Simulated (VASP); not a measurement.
# BaWO₄ seen along its three axes

BaWO₄, tetragonal, space group I4₁/a (No. 88); a = 5.628 Å and c = 12.646 Å. The picture shows the structure after relaxing cell and atoms with PBEsol in VASP.

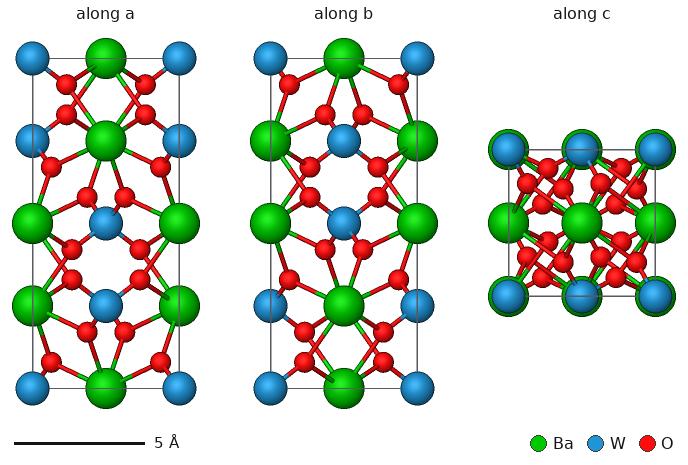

Down c the outline of the cell is a square, 5.63 Å on a side. The other two views show the cell's height c = 12.65 Å.

Atoms that lie behind one another merge in such a view: the 39 balls drawn show at 31 places down a, 31 places down b and 25 places down c.

The run (VASP, cell relaxation, PBEsol, BaWO4, 12 atoms, k-mesh 5×5×5, cutoff 520 eV) took 3.2 min on 8 MPI ranks of Intel Xeon 6975P-C (Granite Rapids), shared host.
